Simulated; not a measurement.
## Single-point calculation, with input and output: Ti3Al11N2 (part 1 of 3)

Ti3Al11N2 (slab, 16 atoms in the cell), computed with DFT, PBEsol, plane waves, PAW, no spin polarisation.

The structure derives from a Materials Project entry. Figures and captions count atoms from 1; the log counts them from 0 in places.

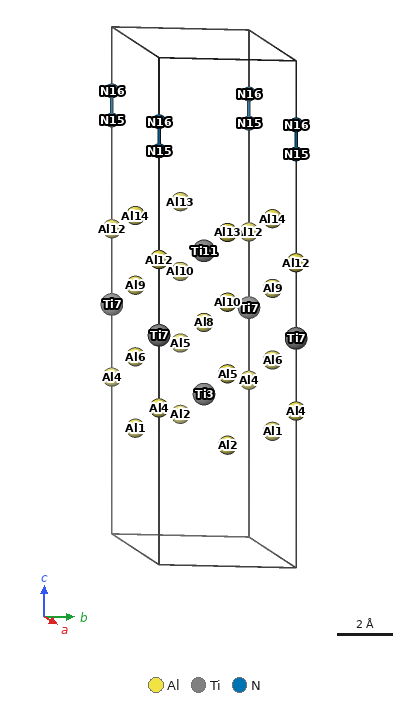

**Figure 1.** The structure (ball-and-stick view of the cell of the calculation, with the vacuum cut short, seen slightly off an axis; atoms are numbered from 1 in the order of the input). An atom can appear more than once, as a periodic image.

Input file
```yaml
crystal:
  lattice:
    - [5.0568671644, 0.0, 0.0]
    - [2.177929042, 4.5638285032, 0.0]
    - [0.0, 0.0, 28.1939999054]
  atoms:
    - { symbol: Al, position: [0.5, 0.0, 0.301482586] }
    - { symbol: Al, position: [0.0, 0.5, 0.301482586] }
    - { symbol: Ti, position: [0.5, 0.5, 0.3493296452] }
    - { symbol: Al, position: [0.0, 0.0, 0.3493296452] }
    - { symbol: Al, position: [0.0, 0.5, 0.3971767045] }
    - { symbol: Al, position: [0.5, 0.0, 0.3971767045] }
    - { symbol: Ti, position: [0.0, 0.0, 0.4467954297] }
    - { symbol: Al, position: [0.5, 0.5, 0.4454907773] }
    - { symbol: Al, position: [0.5, 0.0, 0.4932135581] }
    - { symbol: Al, position: [0.0, 0.5, 0.4932135581] }
    - { symbol: Ti, position: [0.5, 0.5, 0.5414659752] }
    - { symbol: Al, position: [0.0, 0.0, 0.5482678468] }
    - { symbol: Al, position: [0.0, 0.5, 0.5867287733] }
    - { symbol: Al, position: [0.5, 0.0, 0.5867287733] }
    - { symbol: "N", position: [0.0, 0.0, 0.6941427898] }
    - { symbol: "N", position: [0.0, 0.0, 0.7331953312] }
basis:
  ecutwfc: 420
kpoints:
  mp_grid: { grid: [6, 6, 1] }
hamiltonian:
  xc: pbesol
scf:
  occupations: { method: gaussian, width: 0.1 }
  mixing: { preconditioner: kerker_dos }
output:
  forces: true
  eigenvalues: true
efield:
  axis: 3
  dipole_correction: true
  ramp_width: 0.04
```

Launch command:
```bash
dft run input.yaml --threads 2 --pin off --max-ram 5120MiB --backend cpu --events-out ev --progress --plain --runs-dir out
```

The program's output
```
Engine: dft, x86_64-unknown-linux-gnu
Pseudopotentials: kind: paw
Pseudopotential: Al, paw, valence charge 3, recommended cutoff 420 eV (normal), Al.paw
Pseudopotential: Ti, paw, valence charge 12, recommended cutoff 420 eV (normal), Ti.paw
Pseudopotential: N, paw, valence charge 5, recommended cutoff 420 eV (normal), N.paw
Functional definition: PBEsol
  exchange = pbesol_x
  correlation = pbesol_c
Crystal: 16 atoms, lattice volume = 650.680 Å³
Basis set: ecut = 420 eV, 12705 PW (Γ), exchange–correlation on 72×72×384 points (8 copies of the dense FFT grid, shifted against one another)
Bands: 56, of which v1, the nominal top of the filled ones, is band 40 counted from 1 (39 counted from 0)
Symmetry: 4 space group operations
Space group: Cmm2 (ITA 35), of the structure as read, at distance tolerance 8.7e-5 Å
k-points: 13 of 36
Non-local potential: Al, projectors of the file, l = 0: 2, l = 1: 2, l = 2: 1
Non-local potential: Ti, projectors of the file, l = 0: 3, l = 1: 2, l = 2: 3, l = 3: 1
Non-local potential: N, projectors of the file, l = 0: 2, l = 1: 2, l = 2: 1
PAW form: soft (Blöchl's): semilocal exchange-correlation on the pseudo side does not see the compensation charge
PAW frozen core: Al, regenerated for the run's functional, and the local potential with it (the file was generated under x = pbe(κ = 0.804, μ = 0.2195149727645171), c = pbe(β = 0.06672455060314922))
PAW frozen core: Ti, regenerated for the run's functional, and the local potential with it (the file was generated under x = pbe(κ = 0.804, μ = 0.2195149727645171), c = pbe(β = 0.06672455060314922))
PAW frozen core: N, regenerated for the run's functional, and the local potential with it (the file was generated under x = pbe(κ = 0.804, μ = 0.2195149727645171), c = pbe(β = 0.06672455060314922))
PAW one-centre angular grid: Al, 110 points (default); XC on 64 Gauss nodes
PAW one-centre angular grid: Ti, 590 points (default); XC on 64 Gauss nodes
PAW one-centre angular grid: N, 110 points (default); XC on 64 Gauss nodes
Initial density: superposition of atomic densities (neutral atoms: chi_scale 0, normalization atom), corrected by the library's trained network
Initial wavefunctions: pseudopotential atomic-orbital guess
Functional: x = pbesol(κ = 0.804, μ = 0.12345679012345678), c = pbesol(β = 0.046)
```

The run behind this (16 atoms in its input) took 27 s of wall time on 2 threads of Intel Xeon 6975P-C (Granite Rapids), with a peak memory of 1 GiB. The host was shared with other jobs. The program was a development build.
